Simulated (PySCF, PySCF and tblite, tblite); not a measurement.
# C5H10O2: conformers and averaged spectra, part 2 of 2

PySCF and tblite. Atoms count from 0. The steps go on from the part before.

## 7. Couplings, conformer 1: B3LYP/6-31G*+pcJ-1

What the job is given:

```
{"job": {"xc": "B3LYP", "basis": {"default": "6-31G*", "H": "pcJ-1"}, "nuclei": ["H", "F", "P", "Si", "B"], "kind": "j"}, "charge": 0, "multiplicity": 1}
C      2.827177     0.031489    -0.171837
O      1.480805     0.418150    -0.412668
C      0.533314    -0.320942     0.179650
O      0.772083    -1.268790     0.879212
C     -0.849674     0.223995    -0.122663
C     -1.814522    -0.928295    -0.387131
C     -1.296802     1.050482     1.086639
H      3.048369    -0.904372    -0.688976
H      3.450606     0.834028    -0.557416
H      2.994744    -0.110011     0.897593
H     -0.774991     0.873153    -0.999154
H     -2.825248    -0.550679    -0.519676
H     -1.800897    -1.617192     0.453763
H     -1.525653    -1.473358    -1.282686
H     -2.294407     1.448257     0.916815
H     -1.316354     0.425051     1.976207
H     -0.615547     1.881063     1.257087
```

Standard output:

```text
coarse grid: 13808 points
cycle   1  E = -346.9037516181  dE =  8.709e-01  |g| = 9.530e-01  |ddm| = 3.441e+00
cycle   2  E = -346.5066550173  dE =  3.971e-01  |g| = 1.723e+00  |ddm| = 1.950e+00
cycle   3  E = -347.0637295849  dE = -5.571e-01  |g| = 3.254e-01  |ddm| = 1.433e+00
cycle   4  E = -347.0845092799  dE = -2.078e-02  |g| = 8.968e-02  |ddm| = 3.022e-01
cycle   5  E = -347.0857526398  dE = -1.243e-03  |g| = 3.173e-02  |ddm| = 7.175e-02
cycle   6  E = -347.0859769436  dE = -2.243e-04  |g| = 6.061e-03  |ddm| = 2.892e-02
cycle   7  E = -347.0859850651  dE = -8.121e-06  |g| = 1.523e-03  |ddm| = 6.243e-03
final grid: 132176 points
cycle   8  E = -347.0279559601  dE = -4.029e-05  |g| = 8.194e-03  |ddm| = 2.424e-02
cycle   9  E = -347.0279415405  dE =  1.442e-05  |g| = 1.150e-02  |ddm| = 1.530e-02
cycle  10  E = -347.0279717277  dE = -3.019e-05  |g| = 2.126e-03  |ddm| = 9.645e-03
cycle  11  E = -347.0279725592  dE = -8.315e-07  |g| = 3.773e-04  |ddm| = 1.603e-03
cycle  12  E = -347.0279725805  dE = -2.130e-08  |g| = 1.872e-04  |ddm| = 4.059e-04
cycle  13  E = -347.0279725871  dE = -6.590e-09  |g| = 3.547e-05  |ddm| = 1.468e-04
cycle  14  E = -347.0279725874  dE = -2.567e-10  |g| = 7.528e-06  |ddm| = 3.408e-05
converged SCF energy = -347.0279725874

Indirect spin-spin couplings (Hz)
  i      j    bonds     total        FC       PSO       DSO        SD
  7 H    8 H    2    -11.000   -10.360     2.060    -2.700         -
  7 H    9 H    2    -13.000   -12.519     1.836    -2.317         -
  7 H   10 H    5     -0.243     0.048     0.610    -0.902         -
  7 H   11 H    6     -0.309    -0.027     0.639    -0.921         -
  7 H   12 H    6     -0.209    -0.021     0.378    -0.566         -
  7 H   14 H    6     -0.309     0.038     0.804    -1.151         -
  7 H   15 H    6     -0.332    -0.030     0.662    -0.963         -
  7 H   16 H    6     -0.309     0.000     0.682    -0.991         -
  8 H    9 H    2    -11.011   -10.360     2.020    -2.671         -
  8 H   10 H    5     -0.154     0.053     0.478    -0.685         -
  8 H   11 H    6     -0.257     0.045     0.704    -1.006         -
  8 H   12 H    6     -0.314     0.031     0.751    -1.096         -
  8 H   13 H    6     -0.254    -0.006     0.538    -0.787         -
  8 H   14 H    6     -0.232     0.049     0.648    -0.929         -
  8 H   15 H    6     -0.284     0.002     0.619    -0.905         -
  9 H   10 H    5     -0.392     0.024     0.897    -1.314         -
  9 H   11 H    6     -0.342    -0.016     0.752    -1.078         -
  9 H   12 H    6     -0.211     0.012     0.473    -0.695         -
  9 H   13 H    6     -0.290    -0.013     0.598    -0.874         -
  9 H   14 H    6     -0.259     0.030     0.652    -0.941         -
 10 H   11 H    3      2.595     2.681     0.351    -0.438         -
 10 H   12 H    3     13.592    14.431     1.829    -2.668         -
 10 H   13 H    3      4.341     4.322     0.115    -0.096         -
 10 H   14 H    3      3.971     4.012     0.280    -0.321         -
 10 H   15 H    3     13.754    14.593     1.833    -2.671         -
 10 H   16 H    3      3.867     3.819     0.122    -0.074         -
 11 H   12 H    2    -13.525   -13.056     2.021    -2.489         -
 11 H   13 H    2    -13.507   -13.026     2.089    -2.569         -
 11 H   14 H    4      0.195    -0.219    -0.956     1.370         -
 11 H   15 H    4     -0.426    -0.296     0.306    -0.436         -
 11 H   16 H    4     -0.415     0.036     1.048    -1.500         -
 12 H   13 H    2    -14.273   -13.856     1.948    -2.365         -
 12 H   14 H    4     -0.495    -0.319     0.399    -0.575         -
 12 H   15 H    4      0.177    -0.248    -0.964     1.389         -
 12 H   16 H    4     -0.786    -0.315     1.068    -1.539         -
 13 H   14 H    4     -0.469    -0.023     1.035    -1.482         -
 13 H   15 H    4     -0.743    -0.270     1.105    -1.579         -
 13 H   16 H    4      2.572     3.072     1.290    -1.790         -
 14 H   15 H    2    -13.613   -13.143     2.008    -2.478         -
 14 H   16 H    2    -13.886   -13.408     2.055    -2.533         -
 15 H   16 H    2    -13.586   -13.143     1.953    -2.395         -
```

Run time: 25 s. Hardware: 1 thread of Arm Neoverse V2, shared host; peak memory 0.9 GiB.

In short: HOMO -7.32 eV, LUMO 0.45 eV; dipole 1.68 D.

## 8. Couplings, conformer 2: B3LYP/6-31G*+pcJ-1

What the job is given:

```
{"job": {"xc": "B3LYP", "basis": {"default": "6-31G*", "H": "pcJ-1"}, "nuclei": ["H", "F", "P", "Si", "B"], "kind": "j"}, "charge": 0, "multiplicity": 1}
C      2.457196    -0.116192     0.805901
O      1.057481    -0.066107     0.575387
C      0.674312     0.016805    -0.704461
O      1.448726     0.048786    -1.624549
C     -0.836084     0.064541    -0.838496
C     -1.446593    -1.215029    -0.266406
C     -1.379552     1.302682    -0.124974
H      2.938473     0.782253     0.414070
H      2.587416    -0.180787     1.883151
H      2.891916    -0.988483     0.313414
H     -1.056743     0.130436    -1.908226
H     -2.527288    -1.196126    -0.386386
H     -1.213086    -1.300772     0.791820
H     -1.056504    -2.089361    -0.782648
H     -2.459370     1.354841    -0.243023
H     -1.144852     1.256960     0.935478
H     -0.942445     2.207582    -0.541163
```

Standard output:

```text
coarse grid: 13808 points
cycle   1  E = -346.9027152662  dE =  8.745e-01  |g| = 9.544e-01  |ddm| = 3.439e+00
cycle   2  E = -346.5142058805  dE =  3.885e-01  |g| = 1.712e+00  |ddm| = 1.944e+00
cycle   3  E = -347.0638137855  dE = -5.496e-01  |g| = 3.201e-01  |ddm| = 1.420e+00
cycle   4  E = -347.0840595470  dE = -2.025e-02  |g| = 8.935e-02  |ddm| = 3.009e-01
cycle   5  E = -347.0853154468  dE = -1.256e-03  |g| = 3.128e-02  |ddm| = 7.168e-02
cycle   6  E = -347.0855326685  dE = -2.172e-04  |g| = 5.626e-03  |ddm| = 2.791e-02
cycle   7  E = -347.0855392980  dE = -6.629e-06  |g| = 1.587e-03  |ddm| = 5.393e-03
final grid: 132176 points
cycle   8  E = -347.0269629632  dE = -3.977e-05  |g| = 8.218e-03  |ddm| = 2.559e-02
cycle   9  E = -347.0269464182  dE =  1.654e-05  |g| = 1.191e-02  |ddm| = 1.582e-02
cycle  10  E = -347.0269785172  dE = -3.210e-05  |g| = 2.471e-03  |ddm| = 1.024e-02
cycle  11  E = -347.0269796657  dE = -1.148e-06  |g| = 3.157e-04  |ddm| = 1.799e-03
cycle  12  E = -347.0269796786  dE = -1.294e-08  |g| = 1.797e-04  |ddm| = 3.395e-04
cycle  13  E = -347.0269796847  dE = -6.071e-09  |g| = 3.113e-05  |ddm| = 1.389e-04
cycle  14  E = -347.0269796849  dE = -2.101e-10  |g| = 6.180e-06  |ddm| = 3.124e-05
converged SCF energy = -347.0269796849

Indirect spin-spin couplings (Hz)
  i      j    bonds     total        FC       PSO       DSO        SD
  7 H    8 H    2    -10.896   -10.255     2.019    -2.660         -
  7 H    9 H    2    -13.019   -12.548     1.816    -2.287         -
  7 H   10 H    5     -0.449    -0.071     0.774    -1.152         -
  7 H   11 H    6     -0.177     0.193     0.859    -1.229         -
  7 H   12 H    6     -0.262     0.057     0.718    -1.038         -
  7 H   13 H    6     -0.351    -0.023     0.722    -1.050         -
  7 H   14 H    6     -0.180     0.130     0.701    -1.011         -
  8 H    9 H    2    -10.888   -10.247     2.020    -2.661         -
  8 H   10 H    5     -0.198     0.287     1.046    -1.532         -
  8 H   11 H    6     -0.277     0.016     0.684    -0.977         -
  8 H   13 H    6     -0.230    -0.006     0.485    -0.709         -
  8 H   14 H    6     -0.277     0.016     0.684    -0.977         -
  8 H   16 H    6     -0.231    -0.006     0.485    -0.709         -
  9 H   10 H    5     -0.449    -0.071     0.774    -1.151         -
  9 H   11 H    6     -0.180     0.130     0.702    -1.011         -
  9 H   14 H    6     -0.177     0.193     0.859    -1.229         -
  9 H   15 H    6     -0.262     0.057     0.718    -1.038         -
  9 H   16 H    6     -0.351    -0.023     0.722    -1.050         -
 10 H   11 H    3      3.672     3.704     0.258    -0.290         -
 10 H   12 H    3     13.602    14.438     1.835    -2.672         -
 10 H   13 H    3      3.699     3.695     0.178    -0.175         -
 10 H   14 H    3      3.671     3.703     0.259    -0.290         -
 10 H   15 H    3     13.600    14.437     1.835    -2.672         -
 10 H   16 H    3      3.697     3.694     0.179    -0.176         -
 11 H   12 H    2    -13.567   -13.121     1.989    -2.434         -
 11 H   13 H    2    -13.963   -13.488     2.058    -2.533         -
 11 H   14 H    4      0.216    -0.173    -0.896     1.285         -
 11 H   15 H    4     -0.446    -0.304     0.341    -0.483         -
 11 H   16 H    4     -0.546    -0.094     1.056    -1.508         -
 12 H   13 H    2    -13.616   -13.195     1.931    -2.351         -
 12 H   14 H    4     -0.446    -0.304     0.341    -0.483         -
 12 H   15 H    4      0.201    -0.269    -1.051     1.521         -
 12 H   16 H    4     -0.731    -0.269     1.073    -1.536         -
 13 H   14 H    4     -0.546    -0.094     1.056    -1.509         -
 13 H   15 H    4     -0.732    -0.269     1.073    -1.536         -
 13 H   16 H    4      2.511     3.012     1.295    -1.796         -
 14 H   15 H    2    -13.566   -13.121     1.989    -2.434         -
 14 H   16 H    2    -13.985   -13.511     2.057    -2.531         -
 15 H   16 H    2    -13.620   -13.200     1.931    -2.351         -
```

It took 24 s on 1 thread of Arm Neoverse V2, shared host; peak memory 0.9 GiB.

Key values: HOMO -7.18 eV, LUMO 0.47 eV; dipole 1.84 D.

## 9. The ensemble: properties at wB97X-D/pcSseg-1 in chloroform

What the job is given:

```
{"job": {"study": "conf", "smiles": "COC(=O)C(C)C", "search": {"seed": 458, "n_embed": 90, "ff_keep": 18, "window": 3.0, "nmax": 10, "temps": [220, 260, 298.15, 340, 380], "t_ref": 298.15, "order": 0.002}, "level": {"nmr": {"xc": "wB97X-D", "basis": "pcSseg-1", "solvent": "chloroform"}, "sp": {"xc": "B3LYP", "basis": "def2-SVP", "solvent": "chloroform"}, "j": {"xc": "B3LYP", "basis": {"default": "6-31G*", "H": "pcJ-1"}, "nuclei": ["H", "F", "P", "Si", "B"]}}, "kind": "conf"}, "charge": 0, "multiplicity": 1}
C      2.827177     0.031489    -0.171837
O      1.480805     0.418150    -0.412668
C      0.533314    -0.320942     0.179650
O      0.772083    -1.268790     0.879212
C     -0.849674     0.223995    -0.122663
C     -1.814522    -0.928295    -0.387131
C     -1.296802     1.050482     1.086639
H      3.048369    -0.904372    -0.688976
H      3.450606     0.834028    -0.557416
H      2.994744    -0.110011     0.897593
H     -0.774991     0.873153    -0.999154
H     -2.825248    -0.550679    -0.519676
H     -1.800897    -1.617192     0.453763
H     -1.525653    -1.473358    -1.282686
H     -2.294407     1.448257     0.916815
H     -1.316354     0.425051     1.976207
H     -0.615547     1.881063     1.257087
```

Standard output:

```text
conformer  sym    E(xTB)   E(DFT)   G(298.15 K)  weight  dipole/D
    1     C1      0.000    0.000    0.000   0.8691    2.012
    2     Cs      0.188    0.239    1.121   0.1309    2.166

mean shielding (ppm) by class
class atoms           220 K      260 K   298.15 K      340 K      380 K
  0 C  0            132.705    132.704    132.703    132.703    132.702
  1 O  1            146.583    146.731    146.843    146.943     147.02
  2 C  2             -1.535     -1.518     -1.505     -1.493     -1.484
  3 O  3            -62.555    -62.864    -63.098    -63.304    -63.466
  4 C  4            147.829    147.799    147.776    147.755    147.739
  5 C  5,6          165.484    165.481    165.479    165.478    165.476
  6 H  7,8,9         27.871     27.872     27.872     27.872     27.872
  7 H  10            29.287     29.288     29.289     29.289      29.29
  8 H  11,12,13      30.591     30.591      30.59      30.59      30.59
```

The search (ETKDG and KDG, MMFF94s, GFN2-xTB) embedded 90 structures, kept 2 distinct ones after the force field and 2 after xTB; 2 were carried on (window 3.0 kcal/mol at the search's own energies). Energies: B3LYP/def2-SVP in chloroform with D3(BJ).

Conformer by conformer (298 K):

```
no.  group  mirror pair  ΔE xTB  ΔE DFT    ΔG  weight (%)  μ (D)  C0–O1–C2–O3 (°)  O1–C2–C4–C5 (°)     A, B, C (GHz)
  1     C1          yes    0.00    0.00  0.00        86.9   2.01                0              139  4.82, 1.70, 1.56
  2     Cs           no    0.19    0.24  1.12        13.1   2.17                0              -61  4.08, 1.82, 1.74
```

Energies in kcal/mol. ΔG holds xTB vibrations and rotation, symmetry numbers and mirror pairs.

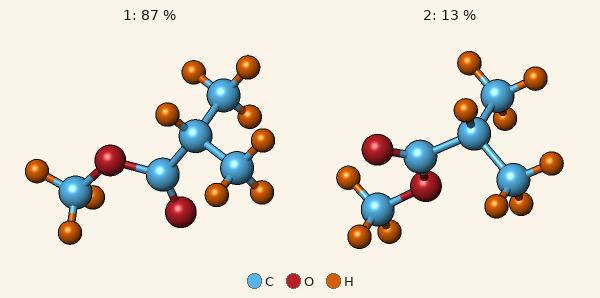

Conformers, most populated first.

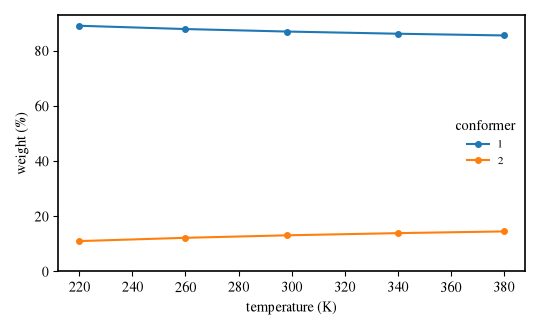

Weights against temperature.

How the weights hang on the way they are made:

```
                      scheme    1   2  mean μ (D)
             DFT free energy   87  13        2.03
DFT energy, symmetry counted   75  25        2.05
            DFT energy alone   60  40        2.07
xTB energy, symmetry counted   73  27        2.05
             xTB free energy   86  14        2.03
       lowest conformer only  100   0        2.01
               equal weights   50  50        2.09
```

Shifts against references run at the same level ($^{1}$H TMS 31.81, $^{13}$C TMS 187.7 ppm of shielding), by class of atoms, at 298 K:

```
                   atoms                              environment      no. 1      no. 2    average  measured
                      C2                    ester carbonyl carbon      189.4      188.0      189.2         –
                      C0                methyl carbon bonded to O       55.0       55.1       55.0         –
                      C4                   sp3 CH α to a carbonyl       39.6       42.2       39.9      34.1
                  C5, C6                            methyl carbon       22.2       22.4       22.2      19.1
              H7, H8, H9  hydrogen on a methyl carbon bonded to O       3.95       3.92       3.94         –
                     H10    hydrogen on an sp3 CH α to a carbonyl       2.53       2.46       2.52      2.56
H11, H12, H13 and 3 more              hydrogen on a methyl carbon       1.22       1.26       1.22      1.17
                      O3                    ester carbonyl oxygen  -59.7 (σ)  -85.7 (σ)  -63.1 (σ)         –
                      O1                      ester alkoxy oxygen  145.2 (σ)  157.7 (σ)  146.8 (σ)         –
```

Measured: solution, not stated per compound (mostly CDCl3 or CCl4); Pretsch, Buehlmann, Badertscher, Structure Determination of Organic Compounds, 4th ed. (2009).

Couplings (Hz, B3LYP/6-31G*+pcJ-1; one pair named for each class), from conformers that hold 100 % of the weight:

```
   pair  bonds  no. 1  no. 2  average
H11–H12      2  -13.7  -13.7    -13.7
  H7–H8      2  -11.7  -11.6    -11.7
H10–H11      3    7.0    7.0      7.0
```

Effective distances for nuclear Overhauser effects, ⟨r⁻⁶⟩^(−1/6) over all pairs of two classes (Å): H10···H11 2.61.

## 10. Summary of results

What follows sums up all 2 parts.

| quantity | value |
| --- | --- |
| conformers | 2; the first in weight is no. 1 (C1), 87 % at 298 K |
| root-mean-square dipole | 2.03 D |
| averaged $^{13}$C shifts (wB97X-D/pcSseg-1 in chloroform) | 189.2, 55.0, 39.9, 22.2 ppm |
| averaged $^{1}$H shifts (wB97X-D/pcSseg-1 in chloroform) | 3.94, 2.52, 1.22 ppm |

Conformer 1 leads with 87 % at 298 K, and its share goes from 89 % at 220 K to 85 % at 380 K. Among conformers over 5 %, C4 differs by 2.6 ppm, while the average moves by 0.1 ppm from 220 to 380 K. Against 2 measured $^{13}$C shifts the average misses by 4.5 ppm, the leading conformer alone by 4.3 ppm. Against 2 measured $^{1}$H shifts the average misses by 0.04 ppm, the leading conformer alone by 0.04 ppm. Vibration is missing from the shifts, so part of that gap is not the functional's.
